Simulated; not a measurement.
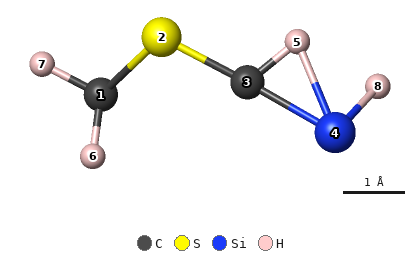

**Figure 1.** The starting structure (ball-and-stick view, seen at a tilt; atoms are numbered from 1 in the order of the input).

# C₂H₄SSi: geometry relaxation

C₂H₄SSi, computed with RKS PBE-D4/def2-SVP.

Figures and captions count atoms from 1; the log counts them from 0 in places.

What the program printed
```
Functional definition: PBE
  name "PBE"
  cite "Perdew, Burke & Ernzerhof, Phys. Rev. Lett. 77, 3865 (1996) doi:10.1103/PhysRevLett.77.3865"
  parent pbe
  parameter kappa = 0.804
  parameter beta = 0.06672455060314922
  exchange = pbe_x(kappa = kappa, mu = beta*pi^2/3)
  correlation = pbe_c(beta = beta)
949 factors; their error is unknown
mean field evaluation 1: about -20811.2161 eV, gradient 7.7e1 eV
mean field evaluation 2: about -20744.0633 eV, gradient 1.4e2 eV
mean field evaluation 4: about -20819.6903 eV, gradient 4.1e1 eV
mean field evaluation 8: about -20827.4833 eV, gradient 1.4e0 eV
mean field evaluation 16: about -20827.4265 eV, gradient 1.0e-3 eV
mean field -20827.42647849 eV, -765.3938057479 hartree, gradient 3.4e-5 eV, S^2 0.000000; 1 other end points of the search recorded, 0 dependent functions left out
the calculation of the forces begins
reference -20827.42651083 eV, -765.3938069361 hartree; 23, 23 occupied and 61, 61 virtual orbitals, 949 factors
relax step   1: F+E_penalty+E_count = -20827.62176143 eV  Δ(F+E_penalty+E_count) = +0.000e0 eV  max|allowed force component| = 3.342e0 eV/Å  Δτ_max = 0.0000 Å  (48 SCF iters, accepted)
these checks for a lower state are left out or cut short: starts, cluster_reference, orbital_swaps, neighbouring_geometries, increment
949 factors; their error is unknown
mean field evaluation 32: about -20828.2205 eV, gradient 1.0e-5 eV
mean field -20828.22049810 eV, -765.4229854303 hartree, gradient 1.0e-5 eV, S^2 0.000000; 0 other end points of the search recorded, 0 dependent functions left out
[... from here on the field's lines of each further geometry are left out, up to the last ...]
relax step   2: F+E_penalty+E_count = -20828.41426748 eV  Δ(F+E_penalty+E_count) = -7.925e-1 eV  max|allowed force component| = 2.163e0 eV/Å  Δτ_max = 0.1953 Å  (36 SCF iters, accepted)
relax step   3: F+E_penalty+E_count = -20829.00087500 eV  Δ(F+E_penalty+E_count) = -5.866e-1 eV  max|allowed force component| = 2.109e0 eV/Å  Δτ_max = 0.1948 Å  (38 SCF iters, accepted)
relax step   4: F+E_penalty+E_count = -20829.33880767 eV  Δ(F+E_penalty+E_count) = -3.379e-1 eV  max|allowed force component| = 1.660e0 eV/Å  Δτ_max = 0.1800 Å  (38 SCF iters, accepted)
relax step   5: F+E_penalty+E_count = -20829.64200244 eV  Δ(F+E_penalty+E_count) = -3.032e-1 eV  max|allowed force component| = 1.012e0 eV/Å  Δτ_max = 0.1961 Å  (37 SCF iters, accepted)
relax step   6: F+E_penalty+E_count = -20829.81377771 eV  Δ(F+E_penalty+E_count) = -1.718e-1 eV  max|allowed force component| = 8.723e-1 eV/Å  Δτ_max = 0.1993 Å  (38 SCF iters, accepted)
relax step   7: F+E_penalty+E_count = -20829.89726385 eV  Δ(F+E_penalty+E_count) = -8.349e-2 eV  max|allowed force component| = 7.953e-1 eV/Å  Δτ_max = 0.2000 Å  (33 SCF iters, accepted)
relax step   8: F+E_penalty+E_count = -20829.92599921 eV  Δ(F+E_penalty+E_count) = -2.874e-2 eV  max|allowed force component| = 3.965e-1 eV/Å  Δτ_max = 0.1467 Å  (31 SCF iters, accepted)
relax step   9: F+E_penalty+E_count = -20829.93709680 eV  Δ(F+E_penalty+E_count) = -1.110e-2 eV  max|allowed force component| = 1.763e-1 eV/Å  Δτ_max = 0.1122 Å  (31 SCF iters, accepted)
relax step  10: F+E_penalty+E_count = -20829.94640944 eV  Δ(F+E_penalty+E_count) = -9.313e-3 eV  max|allowed force component| = 6.996e-2 eV/Å  Δτ_max = 0.0587 Å  (31 SCF iters, accepted)
relax step  11: F+E_penalty+E_count = -20829.94659427 eV  Δ(F+E_penalty+E_count) = -1.848e-4 eV  max|allowed force component| = 8.763e-2 eV/Å  Δτ_max = 0.0265 Å  (31 SCF iters, accepted)
relax step  12: F+E_penalty+E_count = -20829.94719499 eV  Δ(F+E_penalty+E_count) = -6.007e-4 eV  max|allowed force component| = 5.755e-2 eV/Å  Δτ_max = 0.0082 Å  (32 SCF iters, accepted)
relax step  13: F+E_penalty+E_count = -20829.94724443 eV  Δ(F+E_penalty+E_count) = -4.945e-5 eV  max|allowed force component| = 3.100e-2 eV/Å  Δτ_max = 0.0066 Å  (25 SCF iters, accepted)
relax step  14: F+E_penalty+E_count = -20829.94693691 eV  Δ(F+E_penalty+E_count) = +3.075e-4 eV  max|allowed force component| = 5.017e-2 eV/Å  Δτ_max = 0.0148 Å  (32 SCF iters, rejected (line search))
the calculation of the forces begins
reference -20829.73742643 eV, -765.4787315180 hartree; 23, 23 occupied and 61, 61 virtual orbitals, 949 factors
relax step  15: F+E_penalty+E_count = -20829.94737547 eV  Δ(F+E_penalty+E_count) = -1.310e-4 eV  max|allowed force component| = 1.317e-2 eV/Å  Δτ_max = 0.0074 Å  (31 SCF iters, accepted)
949 factors; their error is unknown
mean field evaluation 128: about -20829.8019 eV, gradient 1.2e-1 eV
```

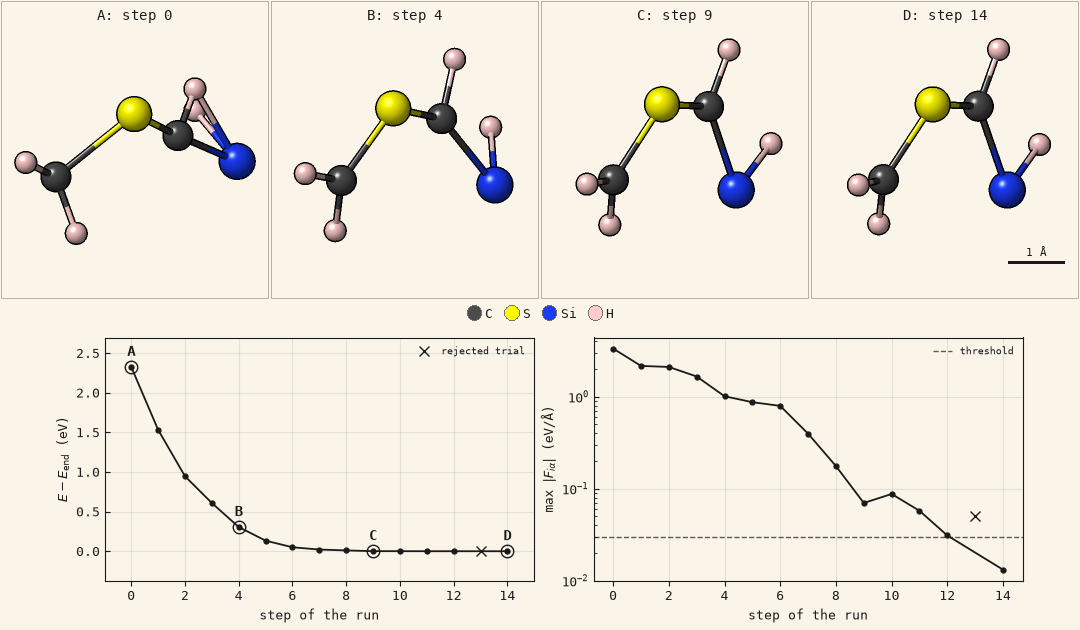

**Figure 2.** Frames of the relaxation (ball-and-stick view, seen at a tilt) above the curves, on which the letters mark them (the first geometry is step 0 here and step 1 in the log).

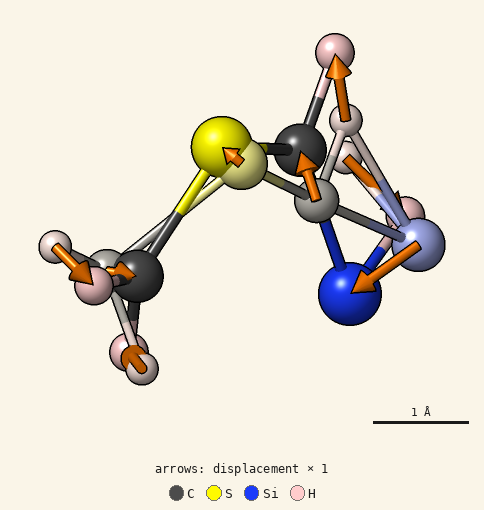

**Figure 3.** Start (faint) and end (solid) with the displacements as orange arrows, at true length (ball-and-stick view, seen at a tilt). The two geometries are laid on each other by the best rigid fit. Over 14 geometry steps the energy falls by 2.326 eV. The largest force component goes from 3.3 to 0.013 eV/Å. The line search rejected the trial step at point 13 (counted from 0) and went back. The atom that moves furthest after the best rigid fit is Si4 (0.91 Å). Largest moves by element: Si 0.91 Å, H 0.88 Å, C 0.57 Å, S 0.27 Å. Among the contacts that change: Si4–H5 1.667 → 2.644 Å, C1–S2 1.820 → 1.647 Å, C3–Si4 1.712 → 1.849 Å, S2–C3 1.600 → 1.695 Å. Bonds break: Si4–H5 (1.67 → 2.64 Å). Among the angles that change: Si4–C3–H5 69.4° → 125.1°, S2–C3–Si4 170.2° → 126.1°, S2–C1–H6 109.1° → 122.4°. (Atoms are counted from 1 in the order of the input.)

```
mean field -20829.73739353 eV, -765.4787303092 hartree, gradient 2.7e-5 eV, S^2 0.000000; 2 other end points of the search recorded, 0 dependent functions left out
the calculation of the forces begins
reference -20829.73742643 eV, -765.4787315180 hartree; 23, 23 occupied and 61, 61 virtual orbitals, 949 factors
Total energy: -20829.94740837 eV, -765.4864482121 hartree
Atom 0 at    -0.067241     1.411303    -0.069583 Å, force    -0.000806     0.010553     0.000158 eV/Å
Atom 1 at     1.062641     0.430216     0.617384 Å, force    -0.001024    -0.013170    -0.000058 eV/Å
Atom 2 at     0.630033    -1.206739     0.547629 Å, force     0.003756    -0.006137     0.003542 eV/Å
Atom 3 at    -1.090226    -1.876359     0.446025 Å, force     0.006865     0.010287     0.002834 eV/Å
Atom 4 at     1.529104    -1.799880     0.800853 Å, force    -0.006323     0.010161    -0.001847 eV/Å
Atom 5 at    -0.965855     1.016777    -0.570467 Å, force     0.002378    -0.000208     0.000208 eV/Å
Atom 6 at     0.089758     2.491727     0.057630 Å, force    -0.003597    -0.004106    -0.002167 eV/Å
Atom 7 at    -0.600844    -3.341283     0.368267 Å, force    -0.001249    -0.007379    -0.002670 eV/Å
Dipole moment:     0.311694     0.472253    -0.033170 e Å
```

Trajectory as extended XYZ (Å, eV, eV/Å), 13 of the 15 frames kept, from step=1 to step=15
```
8
Properties=species:S:1:pos:R:3:forces:R:3 step=1 energy=-20827.62176
C     0.0436    1.4347   -0.4218    1.1206  -0.9416   2.2017
S     0.8280    0.3562    0.8166    0.1786   3.1054  -2.0974
C     0.0851   -1.0584    0.7421   -1.5042   1.3747  -0.0292
Si   -0.7792   -2.5231    0.9412   -2.7706  -1.7836   0.5276
H     0.7514   -1.8815    0.7885    3.3418  -1.1628   0.1727
H    -1.0122    1.5457   -0.1806   -0.8514  -0.3588  -0.4863
H     0.5462    2.4022   -0.3777    0.4609   0.4346   0.0697
H     0.1244   -3.1500   -0.1105    0.0244  -0.6680  -0.3587
8
Properties=species:S:1:pos:R:3:forces:R:3 step=2 energy=-20828.41427
C     0.0736    1.5179   -0.3722   -0.2614  -0.9345   2.0154
S     0.9034    0.3831    0.7110   -0.4350   2.1633  -1.5694
C     0.1424   -1.0555    0.7157   -0.1732   0.0186  -0.1870
Si   -0.8237   -2.5006    0.9610   -1.7853  -0.9005   0.1961
H     0.8500   -1.9021    0.8468    1.7256   0.0436   0.0434
H    -1.0614    1.4394   -0.3271    1.0318  -0.0675  -0.4931
H     0.5032    2.5308   -0.2371    0.0055  -0.1652  -0.0417
H    -0.0001   -3.2872   -0.1005   -0.1080  -0.1579   0.0363
8
Properties=species:S:1:pos:R:3:forces:R:3 step=3 energy=-20829.00088
C     0.0687    1.5451   -0.2449   -2.1091  -0.0452   0.1161
S     0.9529    0.4319    0.6042    0.0050  -0.3306   0.1904
C     0.2246   -1.0629    0.6852    0.9460  -0.9608  -0.0418
Si   -0.9285   -2.4491    0.9375   -0.7827   0.2039  -0.0556
H     1.0187   -1.8787    0.8758    0.1771   0.9805  -0.2724
H    -1.0589    1.3116   -0.4741    1.9699   0.5333   0.1396
H     0.4480    2.5832   -0.1263   -0.1744  -0.3439  -0.2353
H    -0.1381   -3.3553   -0.0597   -0.0317  -0.0372   0.1590
8
Properties=species:S:1:pos:R:3:forces:R:3 step=5 energy=-20829.64200
C    -0.0357    1.5373   -0.0456   -0.6697  -0.0718  -0.6082
S     0.9696    0.4194    0.6519   -0.3742   0.0377  -0.1026
C     0.3892   -1.1637    0.6192    0.5445  -1.0125   0.0726
Si   -1.1392   -2.2789    0.7339    0.4141   0.9846  -0.1395
H     1.3313   -1.7864    0.7594   -0.6041   0.4881  -0.0494
H    -0.9951    1.2501   -0.5810    0.8700   0.2658   0.6017
H     0.3561    2.5783   -0.1145   -0.2009  -0.4553   0.1711
H    -0.2888   -3.4304    0.1745    0.0203  -0.2366   0.0543
8
Properties=species:S:1:pos:R:3:forces:R:3 step=6 energy=-20829.81378
C    -0.0516    1.5016   -0.0596    0.0747   0.1681  -0.0249
S     0.9856    0.4181    0.6368   -0.1800   0.1610  -0.1807
C     0.4829   -1.1910    0.5786   -0.0583  -0.5470   0.0713
Si   -1.1585   -2.1286    0.6044    0.8723   0.0702  -0.2580
H     1.4210   -1.7668    0.7735   -0.2798   0.0926  -0.0010
H    -0.9906    1.2172   -0.5641    0.0640  -0.0454   0.0828
H     0.2800    2.5619   -0.0501   -0.1391  -0.3691   0.1146
H    -0.3815   -3.4866    0.2781   -0.3537   0.4696   0.1958
8
Properties=species:S:1:pos:R:3:forces:R:3 step=7 energy=-20829.89726
C    -0.0651    1.4470   -0.0461    0.4293   0.2365   0.0478
S     1.0691    0.4324    0.6091   -0.7953  -0.0411  -0.2312
C     0.5412   -1.1783    0.5720    0.7138  -0.3502   0.1087
Si   -1.1208   -1.9927    0.4627    0.0287   0.1650  -0.0169
H     1.4554   -1.7719    0.8075   -0.2200   0.0404  -0.0233
H    -0.9931    1.0779   -0.5121    0.0255   0.0165   0.0595
H     0.1922    2.5228   -0.0261   -0.1557  -0.2160   0.0216
H    -0.4916   -3.4114    0.3308   -0.0264   0.1488   0.0339
8
Properties=species:S:1:pos:R:3:forces:R:3 step=8 energy=-20829.92600
C    -0.0665    1.4111   -0.0741    0.1381   0.2122   0.1197
S     1.0773    0.4133    0.5764   -0.1286   0.1247  -0.0143
C     0.6238   -1.2212    0.5272    0.0349   0.0571   0.1614
Si   -1.1148   -1.8640    0.3924    0.3965  -0.2421   0.0070
H     1.5100   -1.8148    0.8489   -0.2035   0.1126  -0.1751
H    -0.9943    1.0161   -0.5230    0.0379   0.0567  -0.0025
H     0.1010    2.5006    0.0580   -0.0358  -0.3742  -0.0912
H    -0.5490   -3.3154    0.3920   -0.2395   0.0531  -0.0049
8
Properties=species:S:1:pos:R:3:forces:R:3 step=9 energy=-20829.93710
C    -0.0664    1.4330   -0.0705   -0.0530   0.0060   0.0363
S     1.0500    0.4342    0.6143    0.1065  -0.0270  -0.0223
C     0.6395   -1.2099    0.5429   -0.1646  -0.1763  -0.0225
Si   -1.0815   -1.9075    0.3999    0.1221   0.0723   0.0310
H     1.5473   -1.7943    0.8036   -0.1055   0.1262   0.0096
H    -0.9789    1.0487   -0.5547    0.0100   0.0199  -0.0191
H     0.1041    2.5162    0.0535   -0.0002  -0.1657   0.0067
H    -0.6268   -3.3945    0.4088    0.0847   0.1447  -0.0198
8
Properties=species:S:1:pos:R:3:forces:R:3 step=10 energy=-20829.94641
C    -0.0690    1.4200   -0.0640    0.0392  -0.0017   0.0043
S     1.0640    0.4275    0.6040   -0.0634   0.0250  -0.0192
C     0.6225   -1.2074    0.5497    0.0404  -0.0700   0.0028
Si   -1.0927   -1.8918    0.4091    0.0523  -0.0033   0.0173
H     1.5231   -1.7974    0.8128   -0.0572   0.0418  -0.0071
H    -0.9826    1.0312   -0.5430    0.0116   0.0214   0.0107
H     0.1099    2.5005    0.0430   -0.0125  -0.0540  -0.0007
H    -0.5878   -3.3568    0.3862   -0.0104   0.0408  -0.0081
8
Properties=species:S:1:pos:R:3:forces:R:3 step=11 energy=-20829.94659
C    -0.0657    1.4167   -0.0696    0.0298   0.0114   0.0290
S     1.0614    0.4306    0.6167   -0.0583  -0.0460  -0.0253
C     0.6215   -1.2067    0.5525    0.0876  -0.0093  -0.0069
Si   -1.0951   -1.8876    0.4351    0.0346   0.0266   0.0148
H     1.5275   -1.7967    0.7969   -0.0704   0.0310   0.0078
H    -0.9682    1.0222   -0.5634   -0.0032   0.0142  -0.0029
H     0.0988    2.4974    0.0534   -0.0163  -0.0357  -0.0092
H    -0.5928   -3.3501    0.3761   -0.0037   0.0078  -0.0073
8
Properties=species:S:1:pos:R:3:forces:R:3 step=13 energy=-20829.94724
C    -0.0666    1.4139   -0.0700    0.0127   0.0022   0.0154
S     1.0627    0.4303    0.6155   -0.0223  -0.0310  -0.0094
C     0.6273   -1.2068    0.5474    0.0128   0.0099   0.0029
Si   -1.0909   -1.8810    0.4409    0.0020   0.0182   0.0036
H     1.5250   -1.8012    0.8020    0.0022   0.0168   0.0009
H    -0.9683    1.0207   -0.5661   -0.0017  -0.0001  -0.0047
H     0.0935    2.4941    0.0559   -0.0034  -0.0086  -0.0044
H    -0.5953   -3.3443    0.3721   -0.0023  -0.0074  -0.0044
8
Properties=species:S:1:pos:R:3:forces:R:3 step=14 energy=-20829.94694 accepted=F
C    -0.0707    1.4125   -0.0674   -0.0102  -0.0079  -0.0366
S     1.0621    0.4278    0.6084    0.0275   0.0036   0.0502
C     0.6302   -1.2092    0.5514   -0.0145   0.0122  -0.0104
Si   -1.0895   -1.8798    0.4513    0.0042  -0.0022  -0.0113
H     1.5304   -1.7974    0.8110    0.0001  -0.0035  -0.0183
H    -0.9722    1.0243   -0.5681   -0.0009  -0.0019   0.0158
H     0.0967    2.4919    0.0531   -0.0024   0.0018  -0.0019
H    -0.5996   -3.3442    0.3580   -0.0038  -0.0022   0.0126
8
Properties=species:S:1:pos:R:3:forces:R:3 step=15 energy=-20829.94737
C    -0.0672    1.4113   -0.0696   -0.0008   0.0106   0.0002
S     1.0626    0.4302    0.6174   -0.0010  -0.0132  -0.0001
C     0.6300   -1.2067    0.5476    0.0038  -0.0061   0.0035
Si   -1.0902   -1.8764    0.4460    0.0069   0.0103   0.0028
H     1.5291   -1.7999    0.8009   -0.0063   0.0102  -0.0018
H    -0.9659    1.0168   -0.5705    0.0024  -0.0002   0.0002
H     0.0898    2.4917    0.0576   -0.0036  -0.0041  -0.0022
H    -0.6008   -3.3413    0.3683   -0.0012  -0.0074  -0.0027
```

This output came from the following input.

Input
```yaml
crystal:
  periodic: [false, false, false]
  atoms:
    - {symbol: C, position_ang: [0.043600, 1.434719, -0.421762]}
    - {symbol: S, position_ang: [0.828004, 0.356169, 0.816614]}
    - {symbol: C, position_ang: [0.085085, -1.058421, 0.742091]}
    - {symbol: Si, position_ang: [-0.779173, -2.523078, 0.941159]}
    - {symbol: H, position_ang: [0.751419, -1.881494, 0.788455]}
    - {symbol: H, position_ang: [-1.012193, 1.545651, -0.180629]}
    - {symbol: H, position_ang: [0.546233, 2.402208, -0.377712]}
    - {symbol: H, position_ang: [0.124395, -3.149992, -0.110478]}
basis:
  gaussian: {orbitals: def2-SVP}
hamiltonian: {xc: pbe, dispersion: d4}
relax: {f_tol: 0.03, max_steps: 250}
```

Launch command:
```bash
dft run in.yaml --threads 2 --pin off --events-out ev --progress --plain --max-ram 4352MiB
```

Results in brief

```json
{"quantity": "outcome", "value": "converged"}
{"quantity": "total energy", "value": "−20829.9474 eV"}
{"quantity": "mean-field energy", "value": "−20829.7374 eV"}
{"quantity": "dispersion energy", "value": "−0.2100 eV"}
{"quantity": "SCF solution under orbital rotations", "value": "stable"}
{"quantity": "largest force (length of the vector) at the end", "value": "0.013 eV/Å"}
{"quantity": "dipole moment", "value": "2.72 D"}
{"quantity": "hardware", "value": "2 threads of Arm Neoverse V1, 23 GiB of memory available, shared host"}
{"quantity": "wall time", "value": "28 s (CPU time 49 s)"}
{"quantity": "peak memory", "value": "0.12 GiB"}
```
